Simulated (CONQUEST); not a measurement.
# Single-point calculation of Pb

System: Pb (2 atoms in the cell).
Method: Kohn-Sham DFT of a periodic cell, PBE, PseudoDojo NC PBE, no spin polarisation (CONQUEST 1.3).

The structure derives from an entry of the Crystallography Open Database. It belongs to a series of runs on one base structure; here: atoms of the box moved at random by about 0.05 A.

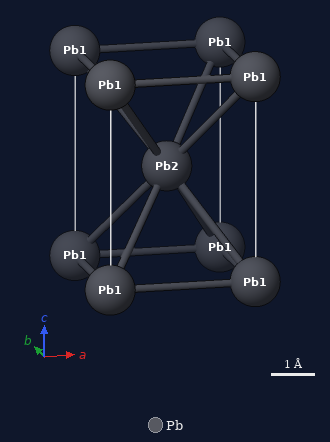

Fig. 1: The input geometry (ball-and-stick view of the cell of the calculation, seen slightly off an axis; atoms are numbered from 1 in the order of the input). Near neighbours in the crystal (not all of them lie inside the picture): Pb has 12 Pb at 3.48 to 3.53 Å.

Input
```
IO.Title Pb
IO.Coordinates coords.dat
IO.FractionalAtomicCoords T
IO.Iprint 2
IO.Iprint_init 1
General.NumberOfSpecies 1
General.PseudopotentialType hamann
AtomMove.TypeOfRun static
AtomMove.FullStress T
Grid.GridCutoff 100
DM.SolutionMethod diagon
Diag.MPMesh T
Diag.GammaCentred T
Diag.MPMeshX 8
Diag.MPMeshY 8
Diag.MPMeshZ 6
Diag.kT 0.00183747
minE.SCTolerance 1e-6
SC.MaxIters 100
IO.AtomChargeOutput T
%block ChemicalSpeciesLabel
1 207.200 Pb
%endblock
```

Launched with:
```bash
Conquest
```

Output
```
Simulation cell dimensions:     6.6144 a0 x     6.6144 a0 x     9.3542 a0

      Atomic coordinates (a0)
         Atom         X         Y         Z  Species
            1    6.6024    0.0477    0.0297        1
            2    3.3753    3.3608    4.7119        1

         Monkhorst-Pack mesh:   8 x   8 x   6 gamma-centred
        This calculation includes non-local pseudopotentials,
         with a maximum core radius of      7.54117217

    Job title: Pb
    Job to be run: static calculation

    Ground state search:
      Support functions represented with PAO basis
      1:1 PAO to SF mapping
      Non-spin-polarised electrons
      Solving for the K matrix using diagonalisation
      Using Fermi-Dirac smearing

    Integration grid size:     32 x   32 x   48

    Integration grid spacing:  0.207 a0 x 0.207 a0 x 0.195 a0

    Number of species:  1
    --------------------------------------------------------
    |   #  mass (au)  Charge (e)  SF Rad (a0)  NSF  Label  |
    --------------------------------------------------------
    |   1    207.200      14.000        7.855   18  Pb     |
    --------------------------------------------------------
          SCF tolerance:                 0.00000100
          SCF iterations:               100

    The functional used will be GGA PBE96

           radial cut-off to be used is taken to be max PAO cut-off radius for this species:    7.541172

           greatest ang. mom. for making density from PAOs:  2
    Minimum blocs/proc is      768. Maximum blocs/proc is      768
    set_atom_dens: In set_atomic_density, electrons :      28.000000000000
 matrix_size & matrix_size_padH =           36          36

    Screened ion int: energy:    -106.219330323688 Ha

    new_SC_potl: Starting.  Tolerance:  0.10000E-05

    PulayMixSC: Starting Pulay mixing, A_up =  0.500 A_dn =  0.500
    PulayMixSC: Spin non-polarised calculation.
          Harris-Foulkes Energy            :      -140.744191393564819 Ha
          GroundState Energy (E-(1/2)TS)   :      -140.744371177155415 Ha
          Free Energy (E-TS)               :      -140.744550960745983 Ha
          DFT Total Energy                 :      -140.737065196456342 Ha
          Total number of electrons        :        27.999999999999659
    PulayMixSC: Pulay iteration     1 residual:              0.12966E-02
          Harris-Foulkes Energy            :      -140.739899897831719 Ha
          GroundState Energy (E-(1/2)TS)   :      -140.740087024737392 Ha
          Free Energy (E-TS)               :      -140.740274151643064 Ha
          DFT Total Energy                 :      -140.739600633307077 Ha
          Total number of electrons        :        28.000026397823184
    PulayMixSC: Pulay iteration     2 residual:              0.27466E-03
          Harris-Foulkes Energy            :      -140.739709126056965 Ha
          GroundState Energy (E-(1/2)TS)   :      -140.739897759585773 Ha
          Free Energy (E-TS)               :      -140.740086393114609 Ha
          DFT Total Energy                 :      -140.739709402785081 Ha
          Total number of electrons        :        28.000041626552751
    PulayMixSC: Pulay iteration     3 residual:              0.82457E-04
          Harris-Foulkes Energy            :      -140.739710103690697 Ha
          GroundState Energy (E-(1/2)TS)   :      -140.739898649548422 Ha
          Free Energy (E-TS)               :      -140.740087195406176 Ha
          DFT Total Energy                 :      -140.739710079681572 Ha
          Total number of electrons        :        28.000051730003598
    PulayMixSC: Pulay iteration     4 residual:              0.25973E-05
          Harris-Foulkes Energy            :      -140.739709884069953 Ha
          GroundState Energy (E-(1/2)TS)   :      -140.739898415168852 Ha
          Free Energy (E-TS)               :      -140.740086946267724 Ha
          DFT Total Energy                 :      -140.739709883919119 Ha
          Total number of electrons        :        28.000052555984528
    PulayMixSC: Pulay iteration     5 residual:              0.28764E-06
    PulayMixSC: Reached SCF tolerance of  0.28764E-06 after      5 iterations
      | Number of electrons      =        28.000053
      |* band energy as 2Tr[K.H] =       -17.876788266727889 Ha
      |  screened ion-ion energy =      -106.219330323687558 Ha
      |  Ha correction           =         0.611286769831084 Ha
      |  XC correction           =       -17.254877060567406 Ha
      | GS Energy as E-(1/2)TS   =      -140.739898415168852 Ha
      | Free Energy as E-TS      =      -140.740086946267724 Ha
      |* Harris-Foulkes energy   =      -140.739709884069953 Ha
      |* DFT total energy        =      -140.739709883919119 Ha
      |  estimated accuracy      =        -0.000000000150834 Ha

    force: Forces on atoms (Ha/a0)
    force:  Atom   X              Y              Z
    force:     1   0.0008584032  -0.0002085687   0.0001075101
    force:     2  -0.0011167258  -0.0003460186  -0.0001043318

    force: Maximum force :        0.00111673(Ha/a0) on atom         2 in x direction
    force: Force Residual:        0.00104154 Ha/a0
    force: Total stress:         -2.99149569    -0.00076873     0.00370141 GPa
                            -0.00076873    -3.00558870     0.01309291
                             0.00370141     0.01309291    -3.19657510
    force: Average pressure:      3.06455317 GPa

    force: Finished force
    get_E_and_F: Change in energy during last step of electronic optimisation:  0.21962E-06

    BIBLIOGRAPHY: Please consider citing the following references in the conquest.bib file

    CONQUEST:         Bowler2002pt, Miyazaki2004, Nakata2020
    Basis:            Bowler2019
    DM:               Bowler:2006xr
    Pseudopotentials: Hamann2013, Bowler2019
    XC functional:    Perdew1996
```

Summary

| quantity | value |
| --- | --- |
| outcome | converged |
| space group (tolerance 0.01 Å) | Pmmn (59) |
| electrons treated | 28 |
| free energy | −3829.7329 eV |
| Fermi energy | −3.707 eV |
| gap on the k-point mesh | none (metallic) |
| pressure | 3.06 GPa |
| largest force (length of the vector) | 0.060 eV/Å |
| hardware | 1 thread of Intel Xeon @ 2.50GHz (Skylake/Cascade Lake), 16 GiB of memory available, shared host |
| wall time | 41 s |
| peak memory | 0.37 GiB |

Spin–orbit coupling is left out, which matters for Pb.
